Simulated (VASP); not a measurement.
**NF3 on the (0 0 1) face of WS2**

Wanted: the adsorption energy and geometry of NF3 on the (0 0 1) face of WS2. The molecule starts over a top site, tilted. The start is a cell from a database of measured crystal structures.

Calculated with VASP 6.6.1; RPBE with D3(BJ), no spin polarisation; plane waves and PAW (S, W), in the first sound run; inputs show where later runs differ.

### 1. Starting point

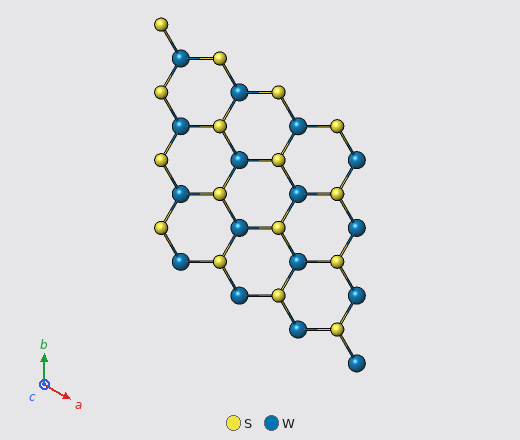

Start, viewed from above; sulfur yellow, tungsten blue. 2×2×1 cells are drawn.

The cell holds 12 atoms: 8 S and 4 W. Its edges and angles: a = 6.316 Å, b = 6.316 Å, c = 22.827 Å, α = 90.0°, β = 90.0°, γ = 120.0°. It derives from WS2. the (0 0 1) slab of WS2, cut from the database cell. Vacuum lies along c.

Structure file:

```
S W
1.0
     6.31600    0.00000    0.00000
    -3.15800    5.46982    0.00000
     0.00000    0.00000   22.82676
S W
8 4
Cartesian
  3.1580 1.8233 7.9400
  1.5790 4.5582 7.9400
  0.0000 1.8233 7.9400
  -1.5790 4.5582 7.9400
  3.1580 1.8233 11.0704
  1.5790 4.5582 11.0704
  0.0000 1.8233 11.0704
  -1.5790 4.5582 11.0704
  1.5790 0.9116 9.5240
  0.0000 3.6465 9.5240
  4.7370 0.9116 9.5240
  3.1580 3.6465 9.5240
```

### 2. Surface relaxation

The free atoms relax, while those held by selective dynamics keep their cut positions.

Contents of INCAR:

```
SYSTEM = WS2
PREC = Normal
ENCUT = 400
EDIFF = 1E-05
NELM = 120
ISMEAR = 0
SIGMA = 0.05
LREAL = Auto
ALGO = Fast
GGA = RP
IVDW = 12
LORBIT = 11
LWAVE = .FALSE.
LCHARG = .FALSE.
NCORE = 4
IBRION = 2
NSW = 40
ISIF = 2
EDIFFG = -0.03
POTIM = 0.4
IDIPOL = 3
LDIPOL = .TRUE.
DIPOL = 0.5 0.5 0.417
```

Contents of POSCAR:

```
WS2
1.0
    6.3160015371      0.0000000000      0.0000000000
   -3.1580007687      5.4698177815      0.0000000000
    0.0000000000      0.0000000000     22.8267553070
S W
8 4
Selective dynamics
Direct
    0.6666666700      0.3333333300      0.3478374300  F F F
    0.6666666700      0.8333333300      0.3478374300  F F F
    0.1666666700      0.3333333300      0.3478374300  F F F
    0.1666666700      0.8333333300      0.3478374300  F F F
    0.6666666700      0.3333333300      0.4849727900  T T T
    0.6666666700      0.8333333300      0.4849727900  T T T
    0.1666666700      0.3333333300      0.4849727900  T T T
    0.1666666700      0.8333333300      0.4849727900  T T T
    0.3333333300      0.1666666700      0.4172286300  T T T
    0.3333333300      0.6666666700      0.4172286300  T T T
    0.8333333300      0.1666666700      0.4172286300  T T T
    0.8333333300      0.6666666700      0.4172286300  T T T
```

Contents of KPOINTS:

```
Automatic mesh
0
Gamma
3 3 1
0 0 0
```

PAW data sets: S and W (PBE family, release 64).

Launch:

```sh
> mpirun -np 4 vasp_std
```

The program printed:

```text
[banner, memory and clock lines left out]
running    4 mpi-ranks, on    1 nodes
 distrk:  each k-point on    4 cores,    1 groups
 distr:  one band on    4 cores,    1 groups

 POSCAR found type information on POSCAR S W
 POSCAR found :  2 types and      12 ions
|                                                                             |
|               ----> ADVICE to this user running VASP <----                  |
|                                                                             |
|     You enforced a specific xc type in the INCAR file but a different       |
|     [... a line on the potential file left out ...]
|     I HOPE YOU KNOW WHAT YOU ARE DOING!                                     |
|                                                                             |

 LDA part: xc-table for (Slater+PW92), standard interpolation
 POSCAR, INCAR and KPOINTS ok, starting setup
 FFT: planning ... GRIDC
 FFT: planning ... GRID_SOFT
 FFT: planning ... GRID
 WAVECAR not read
 entering main loop
       N       E                     dE             d eps       ncg     rms          rms(c)
DAV:   1     0.557867555586E+03    0.55787E+03   -0.21764E+04   258   0.102E+03
DAV:   2    -0.671182181437E+00   -0.55854E+03   -0.54374E+03   388   0.228E+02
DAV:   3    -0.925691282121E+02   -0.91898E+02   -0.91598E+02   297   0.105E+02
DAV:   4    -0.954779389176E+02   -0.29088E+01   -0.28964E+01   353   0.224E+01
DAV:   5    -0.955808371712E+02   -0.10290E+00   -0.10273E+00   372   0.353E+00    0.562E+01
RMM:   6    -0.903710458031E+02    0.52098E+01   -0.23678E+01   284   0.155E+01    0.227E+01
RMM:   7    -0.899285077131E+02    0.44254E+00   -0.47862E+00   269   0.864E+00    0.112E+01
RMM:   8    -0.900061222515E+02   -0.77615E-01   -0.17652E+00   274   0.478E+00    0.192E+00
RMM:   9    -0.899604228786E+02    0.45699E-01   -0.37047E-01   279   0.283E+00    0.150E+00
RMM:  10    -0.899517396164E+02    0.86833E-02   -0.13524E-01   289   0.136E+00    0.155E+00
RMM:  11    -0.899497303029E+02    0.20093E-02   -0.38010E-02   292   0.654E-01    0.406E-01
RMM:  12    -0.899485136532E+02    0.12166E-02   -0.75583E-03   310   0.298E-01    0.247E-01
RMM:  13    -0.899480495525E+02    0.46410E-03   -0.17243E-03   329   0.135E-01    0.119E-01
RMM:  14    -0.899481773582E+02   -0.12781E-03   -0.38047E-04   281   0.779E-02    0.277E-02
RMM:  15    -0.899486029792E+02   -0.42562E-03   -0.24590E-04   275   0.529E-02    0.386E-02
RMM:  16    -0.899492499761E+02   -0.64700E-03   -0.28068E-04   237   0.464E-02    0.321E-02
RMM:  17    -0.899494316206E+02   -0.18164E-03   -0.55136E-05   198   0.224E-02    0.190E-02
RMM:  18    -0.899496124946E+02   -0.18087E-03   -0.23692E-05   158   0.184E-02    0.491E-03
RMM:  19    -0.899496988270E+02   -0.86332E-04   -0.91359E-06   151   0.122E-02    0.842E-03
RMM:  20    -0.899497473098E+02   -0.48483E-04   -0.43962E-06   148   0.774E-03    0.450E-03
RMM:  21    -0.899497608774E+02   -0.13568E-04   -0.15469E-06   112   0.491E-03    0.413E-03
RMM:  22    -0.899497733249E+02   -0.12447E-04   -0.16817E-06   124   0.477E-03    0.960E-04
RMM:  23    -0.899497739563E+02   -0.63140E-06   -0.40742E-07    64   0.330E-03
   1 F= -.11337412E+03 E0= -.11337412E+03  d E =-.113374E+03
 curvature:   0.00 expect dE= 0.000E+00 dE for cont linesearch  0.000E+00
 trial: gam= 0.00000 g(F)=  0.686E-01 g(S)=  0.000E+00 ort = 0.000E+00 (trialstep = 0.100E+01)
 search vector abs. value=  0.686E-01
 bond charge predicted
       N       E                     dE             d eps       ncg     rms          rms(c)
DAV:   1    -0.899581811403E+02   -0.84078E-02   -0.67573E+00   270   0.981E+00    0.125E+00
RMM:   2    -0.899638260657E+02   -0.56449E-02   -0.83655E-02   260   0.134E+00    0.299E-01
RMM:   3    -0.899638997092E+02   -0.73643E-04   -0.20369E-02   289   0.506E-01    0.179E-01
RMM:   4    -0.899636645566E+02    0.23515E-03   -0.60867E-03   287   0.239E-01    0.883E-02
RMM:   5    -0.899635362682E+02    0.12829E-03   -0.78877E-04   285   0.113E-01    0.668E-02
RMM:   6    -0.899635366232E+02   -0.35503E-06   -0.50651E-04   276   0.650E-02    0.274E-02
RMM:   7    -0.899635405833E+02   -0.39600E-05   -0.68255E-05   216   0.331E-02
   2 F= -.11340326E+03 E0= -.11340326E+03  d E =-.291387E-01
[...]
3 F= -.11340388E+03 E0= -.11340388E+03  d E =-.297646E-01
[...]
4 F= -.11342593E+03 E0= -.11342593E+03  d E =-.220502E-01
 trial-energy change:   -0.022050  1 .order   -0.022710   -0.030015   -0.015404
 step:   2.0049(harm=  2.0049)  dis= 0.00000  next Energy=  -113.434714 (dE=-0.308E-01)
 bond charge predicted
       N       E                     dE             d eps       ncg     rms          rms(c)
DAV:   1    -0.898539095596E+02    0.69347E-01   -0.23840E+00   270   0.585E+00    0.874E-01
RMM:   2    -0.898606077489E+02   -0.66982E-02   -0.90009E-02   258   0.159E+00    0.771E-01
RMM:   3    -0.898632732088E+02   -0.26655E-02   -0.26950E-02   315   0.688E-01    0.549E-01
RMM:   4    -0.898627214985E+02    0.55171E-03   -0.37179E-03   282   0.250E-01    0.485E-01
RMM:   5    -0.898630126803E+02   -0.29118E-03   -0.30493E-03   276   0.154E-01    0.349E-01
RMM:   6    -0.898628201590E+02    0.19252E-03   -0.34180E-04   264   0.876E-02    0.264E-01
RMM:   7    -0.898627303647E+02    0.89794E-04   -0.56803E-04   272   0.696E-02    0.155E-01
RMM:   8    -0.898627069018E+02    0.23463E-04   -0.13603E-04   256   0.471E-02    0.883E-02
RMM:   9    -0.898626998526E+02    0.70492E-05   -0.32481E-04   289   0.475E-02    0.414E-02
RMM:  10    -0.898627007505E+02   -0.89796E-06   -0.25624E-05   163   0.222E-02
   5 F= -.11343356E+03 E0= -.11343356E+03  d E =-.296769E-01
 curvature:  -1.44 expect dE=-0.595E-05 dE for cont linesearch -0.364E-05
 trial: gam= 0.00000 g(F)=  0.414E-05 g(S)=  0.000E+00 ort =-0.334E-03 (trialstep = 0.118E+01)
 search vector abs. value=  0.414E-05
 reached required accuracy - stopping structural energy minimisation
```

Elapsed: 24 s, on 4 MPI ranks of Intel Xeon 6975P-C (Granite Rapids), shared host; peak memory 0.78 GiB.

The logs omit lines about the potential files and the build; timing stands in the text.

OUTCAR, selected parts (step 2):

```text
ion  position               nearest neighbor table
   1  0.667  0.333  0.348-  11 2.42   9 2.42  12 2.42
   2  0.667  0.833  0.348-  12 2.42  10 2.42  11 2.42
   3  0.167  0.333  0.348-   9 2.42  11 2.42  10 2.42
   4  0.167  0.833  0.348-  10 2.42  12 2.42   9 2.42
   5  0.667  0.333  0.485-  11 2.39   9 2.39  12 2.39
   6  0.667  0.833  0.485-  12 2.39  10 2.39  11 2.39
   7  0.167  0.333  0.485-   9 2.39  11 2.39  10 2.39
   8  0.167  0.833  0.485-  10 2.39  12 2.39   9 2.39
   9  0.333  0.167  0.417-   7 2.39   5 2.39   8 2.39   3 2.42   1 2.42   4 2.42  12 3.16  12 3.16
                            11 3.16  11 3.16  10 3.16  10 3.16
  10  0.333  0.667  0.417-   8 2.39   6 2.39   7 2.39   4 2.42   2 2.42   3 2.42  11 3.16  11 3.16
                            12 3.16  12 3.16   9 3.16   9 3.16
  11  0.833  0.167  0.417-   5 2.39   7 2.39   6 2.39   1 2.42   3 2.42   2 2.42  10 3.16  10 3.16
                             9 3.16   9 3.16  12 3.16  12 3.16
  12  0.833  0.667  0.417-   6 2.39   8 2.39   5 2.39   2 2.42   4 2.42   1 2.42   9 3.16   9 3.16
                            10 3.16  10 3.16  11 3.16  11 3.16

  LATTYP: Found a hexagonal cell.
 ALAT       =     6.3160015371
 C/A-ratio  =     3.6141149069

 Subroutine GETGRP returns: Found  6 space group operations
 (whereof  6 operations were pure point group operations)

The static configuration has the point symmetry C_3v.

 Found      3 irreducible k-points:

   k-points           NKPTS =      3   k-points in BZ     NKDIM =      3   number of bands    NBANDS=     43

   dimension x,y,z NGX =    32 NGY =   32 NGZ =  112
   dimension x,y,z NGXF=    64 NGYF=   64 NGZF=  224

   ENCUT  =  400.0 eV  29.40 Ry    5.42 a.u.  10.30 10.30 37.22*2*pi/ulx,y,z

   NELECT =      72.0000    total number of electrons

 k-points in reciprocal lattice and weights: Automatic mesh
   0.00000000  0.00000000  0.00000000       0.111
   0.33333333 -0.00000000  0.00000000       0.667
   0.33333333  0.33333333  0.00000000       0.222

 Edisp (eV)  -23.50268

 dipolmoment           0.000000      0.000000     -0.000168 electrons x Angstroem

 average (electrostatic) potential at core
       1 -94.1104       2 -94.1104       3 -94.1104       4 -94.1104       5 -94.1085
       6 -94.1085       7 -94.1085       8 -94.1085       9 -48.2969      10 -48.2969
      11 -48.2969      12 -48.2969

 E-fermi :  -2.2832

 k-point     1 :       0.0000    0.0000    0.0000
  band No.  band energies     occupation
    ...
     32      -3.8274      2.00000
     33      -3.4754      2.00000
     34      -3.4754      2.00000
     35      -3.4754      2.00000
     36      -2.5449      2.00000
     37       0.3747      0.00000
     38       0.3803      0.00000
     39       0.3874      0.00000
     40       0.4358      0.00000
     41       0.4360      0.00000
    ...

 k-point     2 :       0.3333   -0.0000    0.0000
  band No.  band energies     occupation
    ...
     32      -3.9218      2.00000
     33      -3.7614      2.00000
     34      -3.1672      2.00000
     35      -3.1672      2.00000
     36      -2.8847      2.00000
     37      -0.0506      0.00000
     38       0.1009      0.00000
     39       0.1009      0.00000
     40       0.1055      0.00000
     41       0.1640      0.00000
    ...

 k-point     3 :       0.3333    0.3333    0.0000
  band No.  band energies     occupation
    ...
     32      -3.8770      2.00000
     33      -3.4212      2.00000
     34      -3.4212      2.00000
     35      -3.4212      2.00000
     36      -2.5370      2.00000
     37      -0.6970      0.00000
     38      -0.4105      0.00000
     39      -0.4104      0.00000
     40      -0.4104      0.00000
     41       0.3584      0.00000
    ...

 Edisp (eV)  -23.57086

  Total     -18.37186   -18.37186    -0.08970     0.00000     0.00000     0.00000
  in kB     -37.32540   -37.32540    -0.18224     0.00000     0.00000     0.00000
  external pressure =      -24.94 kB  Pullay stress =        0.00 kB

  energy-cutoff  :      400.00
  volume of cell :      788.60
      direct lattice vectors                 reciprocal lattice vectors
     6.316001537  0.000000000  0.000000000     0.158328017  0.091410723  0.000000000
    -3.158000769  5.469817781  0.000000000     0.000000000  0.182821447  0.000000000
     0.000000000  0.000000000 22.826755307     0.000000000  0.000000000  0.043808241

 POSITION                                       TOTAL-FORCE (eV/Angst)
 -----------------------------------------------------------------------------------
      3.15800      1.82327      7.94000         0.000000     -0.000000     -0.006962
      1.57900      4.55818      7.94000        -0.000000     -0.000000     -0.006962
      0.00000      1.82327      7.94000         0.000000     -0.000000     -0.006962
     -1.57900      4.55818      7.94000         0.000000     -0.000000     -0.006962
      3.15800      1.82327     11.02910        -0.000000      0.000000      0.002349
      1.57900      4.55818     11.02910        -0.000000      0.000000      0.002349
      0.00000      1.82327     11.02910        -0.000000      0.000000      0.002349
     -1.57900      4.55818     11.02910         0.000000      0.000000      0.002349
      1.57900      0.91164      9.48448        -0.000000     -0.000000      0.004613
     -0.00000      3.64655      9.48448        -0.000000     -0.000000      0.004613
      4.73700      0.91164      9.48448        -0.000000     -0.000000      0.004613
      3.15800      3.64655      9.48448        -0.000000     -0.000000      0.004613
 -----------------------------------------------------------------------------------
    total drift:                               -0.000128      0.000074      0.108458

  FREE ENERGIE OF THE ION-ELECTRON SYSTEM (eV)
  ---------------------------------------------------
  free  energy   TOTEN  =      -113.4335613610 eV

  energy  without entropy=     -113.4335613610  energy(sigma->0) =     -113.43356136

 reached required accuracy - stopping structural energy minimisation

 vacuum level on the upper side and lower side of the slab         2.932         2.927

 total charge
# of ion       s       p       d       tot
------------------------------------------
    1        1.362   2.386   0.000   3.747
    2        1.362   2.386   0.000   3.747
    3        1.362   2.386   0.000   3.747
    4        1.362   2.386   0.000   3.747
    5        1.362   2.385   0.000   3.747
    6        1.362   2.385   0.000   3.747
    7        1.362   2.385   0.000   3.747
    8        1.362   2.385   0.000   3.747
    9        0.582   0.744   4.283   5.609
   10        0.582   0.744   4.283   5.609
   11        0.582   0.744   4.283   5.609
   12        0.582   0.744   4.283   5.609
--------------------------------------------------
tot         13.223  22.060  17.131  52.414
```

CONTCAR:

```
WS2
   1.00000000000000
     6.3160015371000000    0.0000000000000000    0.0000000000000000
    -3.1580007687000000    5.4698177814999998    0.0000000000000000
     0.0000000000000000    0.0000000000000000   22.8267553069999991
  S               W
     8     4
Selective dynamics
Direct
     0.6666666699999979    0.3333333300000021    0.3478374299999984   F   F   F
     0.6666666699999979    0.8333333300000021    0.3478374299999984   F   F   F
     0.1666666699999979    0.3333333300000021    0.3478374299999984   F   F   F
     0.1666666699999979    0.8333333300000021    0.3478374299999984   F   F   F
     0.6666666699999979    0.3333333300000021    0.4831655054554194   T   T   T
     0.6666666699999979    0.8333333300000021    0.4831655054554194   T   T   T
     0.1666666699999979    0.3333333300000021    0.4831655054554194   T   T   T
     0.1666666699999979    0.8333333300000021    0.4831655054554194   T   T   T
     0.3333333300000021    0.1666666699999979    0.4154985646943405   T   T   T
     0.3333333300000021    0.6666666699999979    0.4154985646943405   T   T   T
     0.8333333300000021    0.1666666699999979    0.4154985646943405   T   T   T
     0.8333333300000021    0.6666666699999979    0.4154985646943405   T   T   T
```

This run has no spin polarisation, although W can carry a moment. The gap is read on the k-mesh alone, so it is an upper bound where the band edges lie off the mesh. LASPH is off, so gradient terms of the non-spherical density inside the spheres are left out; for open d or f shells this can shift gaps and moments. The PAW data sets were made with PBE, which is usual practice but a small mismatch for other functionals. The data set W keeps the semicore shell frozen, which is cheaper and a little less accurate. The run keeps the 6 symmetry operations of its start, so it cannot find a distortion of lower symmetry.

The steps of the relaxation:

| step | energy less that of the first step (eV) | largest force (eV/Å) |
| --- | --- | --- |
| 1 | 0.0000 | 0.6582 |
| 2 | -0.0291 | 0.4829 |
| 3 | -0.0298 | 0.4397 |
| 4 | -0.0518 | 0.2283 |
| 5 | -0.0594 | 0.0046 |

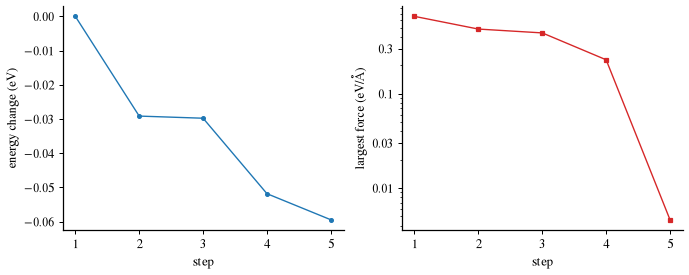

Energy and largest force along the relaxation.

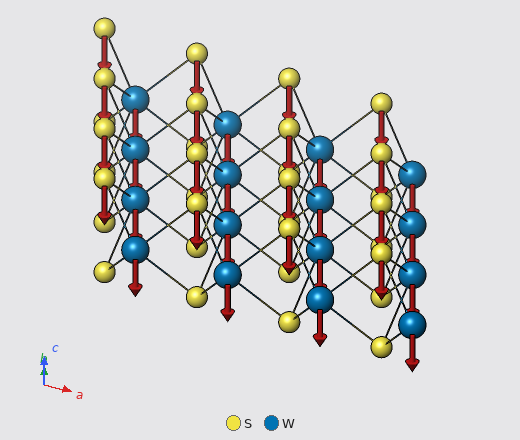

Displacements in the relaxation, exaggerated; the longest in the cell stands for 0.04 Å. 2×2×1 cells are drawn.

The atoms that moved most (Å):

```csv
atom,dx,dy,dz,length
S5,0.000,0.000,-0.041,0.041
S6,0.000,0.000,-0.041,0.041
S7,0.000,0.000,-0.041,0.041
S8,0.000,0.000,-0.041,0.041
W9,0.000,0.000,-0.039,0.039
W10,0.000,0.000,-0.039,0.039
W11,0.000,0.000,-0.039,0.039
W12,0.000,0.000,-0.039,0.039
```

The relaxed structure:

```xyz
12
Lattice="6.3160 0.0000 0.0000 -3.1580 5.4698 0.0000 0.0000 0.0000 22.8268" Properties=species:S:1:pos:R:3
S     3.1580    1.8233    7.9400
S     1.5790    4.5582    7.9400
S     0.0000    1.8233    7.9400
S    -1.5790    4.5582    7.9400
S     3.1580    1.8233   11.0291
S     1.5790    4.5582   11.0291
S     0.0000    1.8233   11.0291
S    -1.5790    4.5582   11.0291
W     1.5790    0.9116    9.4845
W     0.0000    3.6465    9.4845
W     4.7370    0.9116    9.4845
W     3.1580    3.6465    9.4845
```

A gap read on the k-mesh alone can miss the band edges.

This step gave:

```yaml
electronic_cycles: 54
electrons: 72
free_energy_toten: -113.4336 eV
fermi_energy: -2.283 eV
metallic: no
dipole_moment: 0, 0, -1.68e-4 e·Å
gap_on_the_k_mesh: 1.840 eV
least_direct_gap_on_the_k_mesh: 1.840 eV
```

The run ended after 5 ionic steps, 0.059 eV below its first step, once the forces on the free atoms met EDIFFG = -0.03.

[end of part 1 of 5]

[Lines on the potential files, build, host, timing and source positions are cut from VASP's logs without a mark.]

[Logs are printed without paths, hosts, clocks, repeated set-up lines and the standing remarks that a program may print on its own settings, such as how far it seeks lower states.]

[Hosts, paths, dates, database ids (printed as entryN), source tags and the programs' standing remarks are cut or masked in the printed files.]

[Runs that stopped without an error message from VASP are left out.]

[In band tables of VASP the shares of atoms and orbitals are scaled to a sum of 1 inside the atoms' spheres.]
